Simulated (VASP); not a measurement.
# HfO2: structure and properties in VASP, part 2 of 8

Wanted: the relaxed cell of HfO2 and its properties. The start is a cell from a database of measured crystal structures.

VASP 6.6.1, plane waves and PAW; the level of theory is named at each step.

So far: Set-up; Relaxing cell and atoms (LDA).

### Step 2. Relaxing cell and atoms (LDA) (continued)

Level of this step: LDA; plane waves and PAW (Hf_pv, O) (VASP).

Step by step (22 of 29):

```
step  energy less that of the first step (eV)  largest force (eV/Å)  pressure (GPa)  volume (Å³)
   1                                   0.0000                0.4152          -10.20       138.38
   2                                   0.3248                0.6724           21.03       124.19
   4                                  -0.1975                0.3618            0.35       132.65
   5                                  -0.2107                0.3428            0.01       132.49
   6                                  -0.2127                0.1948            0.09       132.53
   8                                  -0.2192                0.0821           -0.08       132.60
   9                                  -0.2211                0.0279            0.03       132.53
  10                                  -0.2212                0.0320            0.08       132.50
  12                                  -0.2216                0.0278           -0.17       132.61
  13                                  -0.2218                0.0290            0.02       132.53
  14                                  -0.2218                0.0301            0.14       132.47
  16                                  -0.2222                0.0313            0.03       132.48
  17                                  -0.2225                0.0236           -0.06       132.51
  18                                  -0.2228                0.0237           -0.30       132.56
  20                                  -0.2232                0.0248            0.07       132.36
  21                                  -0.2233                0.0252            0.15       132.32
  22                                  -0.2234                0.0239            0.16       132.30
  24                                  -0.2239                0.0314            0.24       132.13
  25                                  -0.2243                0.0289           -0.08       132.27
  26                                  -0.2243                0.0279           -0.23       132.33
  28                                  -0.2246                0.0247           -0.06       132.24
  29                                  -0.2247                0.0077            0.04       132.18
```

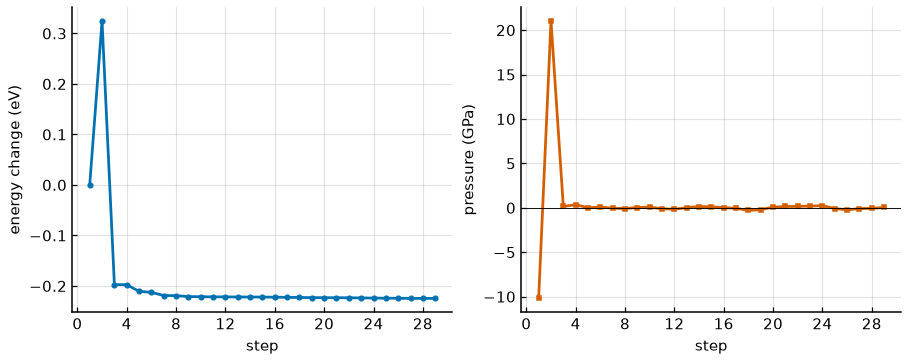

Energy and pressure along the relaxation.

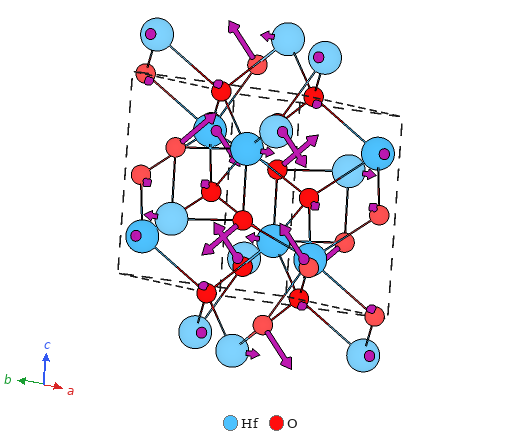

Displacements in the relaxation, exaggerated, measured against the changing cell; the longest in the cell stands for 0.06 Å. Some periodic images of atoms are drawn too.

```
     cell as run  before  after  change
           a (Å)   5.118  5.034  -1.6 %
           b (Å)   5.186  5.124  -1.2 %
           c (Å)   5.284  5.198  -1.6 %
           β (°)   99.35  99.57  +0.2 %
volume (Å³/atom)   11.53  11.01  -4.5 %
```

The atoms that moved most (Å, as changes of fractional coordinates times the final cell):

```
atom      dx      dy      dz  length
 O11   0.000  -0.046   0.044   0.063
 O10   0.000   0.046   0.044   0.063
 O12   0.000  -0.046  -0.044   0.063
  O9   0.000   0.046  -0.044   0.063
 Hf2  -0.012   0.015   0.000   0.019
 Hf3  -0.012  -0.015   0.000   0.019
 Hf1   0.012   0.015   0.000   0.019
 Hf4   0.012  -0.015   0.000   0.019
```

The relaxed structure:

```
Hf O
1.0
     5.03368    0.00000   -0.00978
     0.00000    5.12355    0.00000
    -0.85457    0.00000    5.12684
Hf O
4 8
Direct
  0.27789 0.04255 0.20804
  0.72211 0.54255 0.29196
  0.72211 0.95745 0.79196
  0.27789 0.45745 0.70804
  0.44639 0.75848 0.48158
  0.55361 0.25848 0.01842
  0.55361 0.24152 0.51842
  0.44639 0.74152 0.98158
  0.07281 0.34051 0.33809
  0.92719 0.84051 0.16191
  0.92719 0.65949 0.66191
  0.07281 0.15949 0.83809
```

This step gave:

```
electrons                       : 88
bands                           : 56
irreducible k-points            : 39
symmetry operations             : 4
free energy (TOTEN)             : -132.9809 eV
Fermi energy                    : 3.462 eV
pressure                        : 0.03633 GPa
metallic                        : no
valence top at k                : 0, 0, 0
conduction bottom at k          : 0.4, 0, 0
least direct gap at k           : 0.4, 0, 0.2
SCF cycles over all ionic steps : 188
gap on the k-mesh               : 3.991 eV
least direct gap on the k-mesh  : 4.060 eV
```

It ends with a largest force of 0.008 eV/Å and a pressure of 0.04 GPa. The volume lies -4.5 % from that of the database's start, which holds the thermal and zero-point expansion of its experiment. LDA is known to overbind.

### Step 3. Second relaxation

The basis stayed that of the start cell while the cell moved. A rerun from the cell reached resets it; the error of the finite cutoff stays.

The input, INCAR:

```
SYSTEM = HfO2
PREC = Accurate
ENCUT = 520
EDIFF = 1E-06
NELM = 100
ISMEAR = 0
SIGMA = 0.05
LREAL = .FALSE.
ALGO = Normal
GGA = CA
NBANDS = 56
LASPH = .TRUE.
LORBIT = 11
LWAVE = .FALSE.
LCHARG = .FALSE.
KPAR = 8
IBRION = 2
NSW = 60
ISIF = 3
EDIFFG = -0.01
```

The input, POSCAR:

```
HfO2
1.0
    5.0336813413      0.0000000000     -0.0097849108
    0.0000000000      5.1235478694      0.0000000000
   -0.8545688471      0.0000000000      5.1268384580
Hf O
4 8
Direct
    0.2778888584      0.0425467018      0.2080372774
    0.7221111416      0.5425467018      0.2919627226
    0.7221111416      0.9574532982      0.7919627226
    0.2778888584      0.4574532982      0.7080372774
    0.4463862549      0.7584811642      0.4815818632
    0.5536137451      0.2584811642      0.0184181368
    0.5536137451      0.2415188358      0.5184181368
    0.4463862549      0.7415188358      0.9815818632
    0.0728063666      0.3405070174      0.3380925450
    0.9271936334      0.8405070174      0.1619074550
    0.9271936334      0.6594929826      0.6619074550
    0.0728063666      0.1594929826      0.8380925450
```

The input, KPOINTS:

```
Automatic mesh
0
Gamma
5 5 5
0 0 0
```

PAW data sets: Hf_pv and O (LDA family, release 64).

Launch:

```console
$ mpirun -np 8 vasp_std
```

The log of the run:

```text
[banner, memory and clock lines left out]
running    8 mpi-ranks, on    1 nodes
 distrk:  each k-point on    1 cores,    8 groups
 distr:  one band on    1 cores,    1 groups

 POSCAR found type information on POSCAR HfO
 POSCAR found :  2 types and      12 ions
 [... a notice as in an earlier step ...]

 LDA part: xc-table for (Slater(with rela. corr.)+CA(PZ))
 , standard interpolation
 POSCAR, INCAR and KPOINTS ok, starting setup
 FFT: planning ... GRIDC
 FFT: planning ... GRID_SOFT
 FFT: planning ... GRID
 WAVECAR not read
 entering main loop
       N       E                     dE             d eps       ncg     rms          rms(c)
DAV:   1     0.551421456859E+03    0.55142E+03   -0.50463E+04  4376   0.158E+03
DAV:   2    -0.119716616893E+03   -0.67114E+03   -0.65038E+03  5464   0.407E+02
DAV:   3    -0.153438025013E+03   -0.33721E+02   -0.33581E+02  5112   0.829E+01
DAV:   4    -0.153877806644E+03   -0.43978E+00   -0.43901E+00  5448   0.103E+01
DAV:   5    -0.153884459305E+03   -0.66527E-02   -0.66509E-02  5208   0.118E+00    0.121E+02
DAV:   6    -0.133629253362E+03    0.20255E+02   -0.10553E+02  4808   0.414E+01    0.996E+01
DAV:   7    -0.133100267062E+03    0.52899E+00   -0.56305E+00  5344   0.116E+01    0.519E+01
DAV:   8    -0.133002481756E+03    0.97785E-01   -0.35395E-01  5088   0.315E+00    0.872E+00
DAV:   9    -0.132974231701E+03    0.28250E-01   -0.11707E-01  5008   0.180E+00    0.429E+00
DAV:  10    -0.132972091422E+03    0.21403E-02   -0.11510E-02  5440   0.518E-01    0.620E-01
DAV:  11    -0.132972103989E+03   -0.12567E-04   -0.14066E-03  5288   0.203E-01    0.327E-01
DAV:  12    -0.132972136708E+03   -0.32719E-04   -0.38131E-04  5120   0.956E-02    0.253E-01
DAV:  13    -0.132972110560E+03    0.26148E-04   -0.13701E-04  5000   0.512E-02    0.186E-02
DAV:  14    -0.132972110242E+03    0.31736E-06   -0.13457E-05  5480   0.181E-02    0.385E-02
DAV:  15    -0.132972110294E+03   -0.51845E-07   -0.14438E-06  3176   0.572E-03
   1 F= -.13297211E+03 E0= -.13297211E+03  d E =-.132972E+03
 curvature:   0.00 expect dE= 0.000E+00 dE for cont linesearch  0.000E+00
 trial: gam= 0.00000 g(F)=  0.309E-04 g(S)=  0.373E-04 ort = 0.000E+00 (trialstep = 0.100E+01)
 search vector abs. value=  0.682E-04
 reached required accuracy - stopping structural energy minimisation
```

Wall time 29 s (8 MPI ranks of Intel Xeon 6975P-C (Granite Rapids), shared host); peak memory 2.8 GiB; 3.7 min of CPU time.

Parts of OUTCAR (step 3):

```text
  LATTYP: Found a simple monoclinic cell.
 ALAT       =     5.0336908517
 B/A-ratio  =     1.0178511197
 C/A-ratio  =     1.0325569667
 COS(beta)  =    -0.1663340342

 Found     39 irreducible k-points:

   ENCUT  =  520.0 eV  38.22 Ry    6.18 a.u.   9.36  9.53  9.66*2*pi/ulx,y,z

   NELECT =      88.0000    total number of electrons

 E-fermi :   3.4679

 k-point     1 :       0.0000    0.0000    0.0000
  band No.  band energies     occupation
    ...
     40       2.1695      2.00000
     41       2.5644      2.00000
     42       2.7217      2.00000
     43       3.0423      2.00000
     44       3.2288      2.00000
     45       7.6215      0.00000
     46       8.3576      0.00000
     47       8.4518      0.00000
     48       8.7521      0.00000
     49       8.9721      0.00000
    ...

 k-point     2 :       0.2000    0.0000    0.0000
  band No.  band energies     occupation
    ...
     40       2.2548      2.00000
     41       2.4873      2.00000
     42       2.6739      2.00000
     43       2.6961      2.00000
     44       3.1946      2.00000
     45       7.7419      0.00000
     46       7.8531      0.00000
     47       8.4277      0.00000
     48       8.6788      0.00000
     49       9.2026      0.00000
    ...

  Total        0.0434646      0.0729258      0.0280032      0.0000000      0.0000000     -0.0254025
  in kB        0.5268421      0.8839473      0.3394321      0.0000000      0.0000000     -0.3079079
  external PRESSURE =       0.5834072 kB  Pullay stress =       0.0000000 kB

 POSITION                                       TOTAL-FORCE (eV/Angst)
 -----------------------------------------------------------------------------------
      1.22102      0.21799      1.06385        -0.004247      0.001001     -0.004604
      3.38538      2.77976      1.48978         0.004247      0.001001      0.004604
      2.95809      4.90556      4.05320         0.004247     -0.001001      0.004604
      0.79374      2.34378      3.62727        -0.004247     -0.001001     -0.004604
      1.83542      3.88611      2.46462        -0.005230     -0.003034      0.005075
      2.77098      1.32434      0.08901         0.005230     -0.003034     -0.005075
      2.34369      1.23743      2.65243         0.005230      0.003034     -0.005075
      1.40814      3.79921      5.02804        -0.005230      0.003034      0.005075
      0.07756      1.74460      1.73263        -0.002016     -0.002380     -0.006921
      4.52884      4.30638      0.82100         0.002016     -0.002380      0.006921
      4.10155      3.37894      3.38442         0.002016      0.002380      0.006921
     -0.34972      0.81717      4.29605        -0.002016      0.002380     -0.006921
 -----------------------------------------------------------------------------------
    total drift:                                0.000000     -0.000000     -0.000000

  FREE ENERGIE OF THE ION-ELECTRON SYSTEM (eV)
  ---------------------------------------------------
  free  energy   TOTEN  =      -132.9721102941 eV

  energy  without entropy=     -132.9721102941  energy(sigma->0) =     -132.97211029

 total charge
# of ion       s       p       d       tot
------------------------------------------
    1        0.332   6.702   1.585   8.618
    2        0.332   6.702   1.585   8.618
    3        0.332   6.702   1.585   8.618
    4        0.332   6.702   1.585   8.618
    5        1.548   3.548   0.000   5.096
    6        1.548   3.548   0.000   5.096
    7        1.548   3.548   0.000   5.096
    8        1.548   3.548   0.000   5.096
    9        1.554   3.550   0.000   5.104
   10        1.554   3.550   0.000   5.104
   11        1.554   3.550   0.000   5.104
   12        1.554   3.550   0.000   5.104
--------------------------------------------------
tot         13.733  55.197   6.341  75.270

[... 6 parts as in an earlier step ...]

[... 7 further parts left out ...]
```

CONTCAR:

```
HfO2
   1.00000000000000
     5.0336813413000003    0.0000000000000000   -0.0097849108000000
     0.0000000000000000    5.1235478694000003    0.0000000000000000
    -0.8545688471000000    0.0000000000000000    5.1268384579999999
  Hf              O
     4     8
Direct
     0.2778888583999972    0.0425467017999992    0.2080372774000026
     0.7221111416000028    0.5425467017999992    0.2919627225999974
     0.7221111416000028    0.9574532982000008    0.7919627225999974
     0.2778888583999972    0.4574532982000008    0.7080372774000026
     0.4463862548999984    0.7584811641999991    0.4815818631999988
     0.5536137451000016    0.2584811641999991    0.0184181368000012
     0.5536137451000016    0.2415188358000009    0.5184181368000012
     0.4463862548999984    0.7415188358000009    0.9815818631999988
     0.0728063665999983    0.3405070174000002    0.3380925450000021
     0.9271936334000017    0.8405070174000002    0.1619074549999979
     0.9271936334000017    0.6594929825999998    0.6619074549999979
     0.0728063665999983    0.1594929825999998    0.8380925450000021
```

Little changed from the start: no atom moved by 0.005 Å and no cell edge by 0.1 %.

Numbers from this step:

- free energy (TOTEN): -132.9721 eV
- Fermi energy: 3.468 eV
- pressure: 0.05834 GPa
- SCF cycles over all ionic steps: 15
- least direct gap on the k-mesh: 4.06 eV

It ends with a largest force of 0.008 eV/Å and a pressure of 0.06 GPa. The volume moved by under 0.01 %: the run met its threshold at the first step.

### Step 4. Density, ELF and potential (LDA)

The relaxed cell gets a fresh self-consistent run, on a basis set for its own volume, to fix the density and to check the remaining stress.

Edit INCAR of step 3 so:

```diff
@@ -14,7 +14,5 @@
 LWAVE = .FALSE.
-LCHARG = .FALSE.
-KPAR = 8
-IBRION = 2
-NSW = 60
-ISIF = 3
-EDIFFG = -0.01
+LCHARG = .TRUE.
+ISIF = 2
+LELF = .TRUE.
+LVHAR = .TRUE.
```

POSCAR is that of step 3.

KPOINTS is that of step 3.

Launch:

```console
$ mpirun -np 8 vasp_std
```

The log of the run:

```text
[banner, memory and clock lines left out]
running    8 mpi-ranks, on    1 nodes
 distrk:  each k-point on    8 cores,    1 groups
 distr:  one band on    1 cores,    8 groups

 POSCAR found type information on POSCAR HfO
 POSCAR found :  2 types and      12 ions
 [... a notice as in an earlier step ...]

 LDA part: xc-table for (Slater(with rela. corr.)+CA(PZ))
 , standard interpolation
 POSCAR, INCAR and KPOINTS ok, starting setup
 FFT: planning ... GRIDC
 FFT: planning ... GRID_SOFT
 FFT: planning ... GRID
 WAVECAR not read
 entering main loop
       N       E                     dE             d eps       ncg     rms          rms(c)
DAV:   1     0.551421456857E+03    0.55142E+03   -0.50463E+04  4376   0.158E+03
[... 6 cycles as in an earlier step ...]
DAV:   8    -0.133002481757E+03    0.97785E-01   -0.35395E-01  5088   0.315E+00    0.872E+00
DAV:   9    -0.132974231702E+03    0.28250E-01   -0.11707E-01  5008   0.180E+00    0.429E+00
[... 2 cycles as in an earlier step ...]
DAV:  12    -0.132972136709E+03   -0.32719E-04   -0.38131E-04  5120   0.956E-02    0.253E-01
[... 1 cycle as in an earlier step ...]
DAV:  14    -0.132972110243E+03    0.31751E-06   -0.13457E-05  5480   0.181E-02    0.385E-02
DAV:  15    -0.132972110295E+03   -0.51981E-07   -0.14438E-06  3176   0.572E-03
   1 F= -.13297211E+03 E0= -.13297211E+03  d E =-.261645E-13
```

It took 23 s on 8 MPI ranks; peak memory 1.3 GiB.

Parts of OUTCAR (step 4):

```text
 Found     39 irreducible k-points:

   NELECT =      88.0000    total number of electrons

 E-fermi :   3.4679

  Total        0.0434646      0.0729257      0.0280032      0.0000000      0.0000000     -0.0254024
  in kB        0.5268423      0.8839464      0.3394322      0.0000000      0.0000000     -0.3079076
  external PRESSURE =       0.5834070 kB  Pullay stress =       0.0000000 kB

  FREE ENERGIE OF THE ION-ELECTRON SYSTEM (eV)
  ---------------------------------------------------
  free  energy   TOTEN  =      -132.9721102946 eV

  energy  without entropy=     -132.9721102946  energy(sigma->0) =     -132.97211029

[... 18 parts as in an earlier step ...]
```

Numbers from this step:

- SCF cycles: 15

Valence electrons inside each PAW sphere by angular momentum. Sphere charges, by row:

```
atom  s (e)  p (e)  d (e)  tot (e)
 Hf1  0.332  6.702  1.585    8.618
 Hf2  0.332  6.702  1.585    8.618
 Hf3  0.332  6.702  1.585    8.618
 Hf4  0.332  6.702  1.585    8.618
  O5  1.548  3.548      0    5.096
  O6  1.548  3.548      0    5.096
  O7  1.548  3.548      0    5.096
  O8  1.548  3.548      0    5.096
  O9  1.554   3.55      0    5.104
 O10  1.554   3.55      0    5.104
 O11  1.554   3.55      0    5.104
 O12  1.554   3.55      0    5.104
```

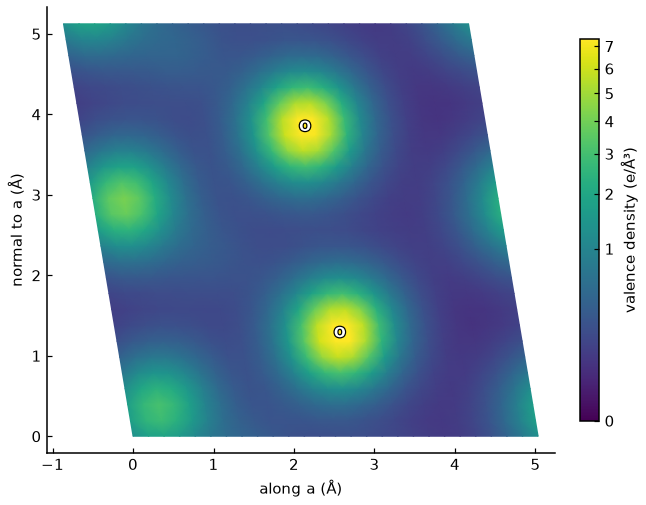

Valence density in the ac plane at fractional y = 0.242, with atoms of O within 0.2 Å of it. It is the smooth field of the valence electrons, not physical close to the nuclei. The map starts off the cell's origin, so that atoms lie inside it. The colour scale is stretched toward low values.

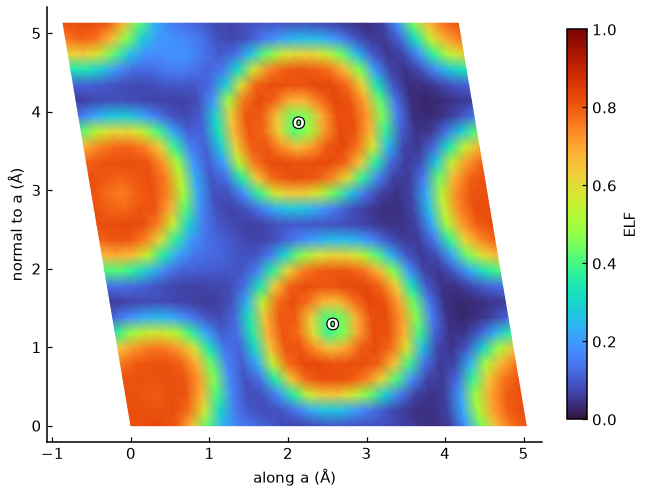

ELF in the ac plane at fractional y = 0.242, with atoms of O within 0.2 Å of it. It is the smooth field of the valence electrons, not physical close to the nuclei. The map starts off the cell's origin, so that atoms lie inside it.

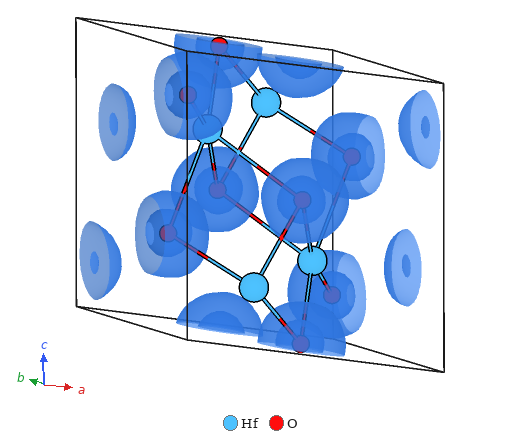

Surface of ELF = 0.77.

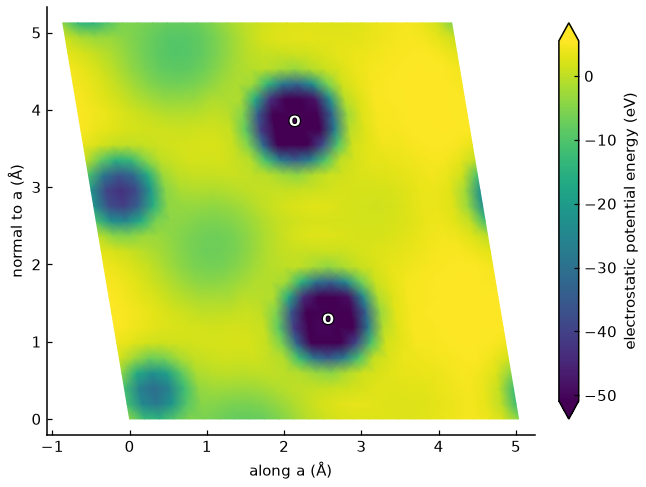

Electrostatic potential energy in the ac plane at fractional y = 0.242, with atoms of O within 0.2 Å of it. With pseudopotentials it is smooth inside the atoms' cores, unlike the true potential. The map starts off the cell's origin, so that atoms lie inside it.

In this run the pressure is 0.06 GPa, small enough to go on.

(Continued in part 3 of 8.)

[Lines on the potential files, build, host, timing and source positions are cut from VASP's logs without a mark.]

[Logs are printed without paths, hosts, clocks, repeated set-up lines and the standing remarks that a program may print on its own settings, such as how far it seeks lower states.]

[Hosts, paths, dates, database ids (printed as entryN), source tags and the programs' standing remarks are cut or masked in the printed files.]

[A measured line is paired with the nearest computed mode of its activity, which favours agreement.]

[In band tables of VASP the shares of atoms and orbitals are scaled to a sum of 1 inside the atoms' spheres.]
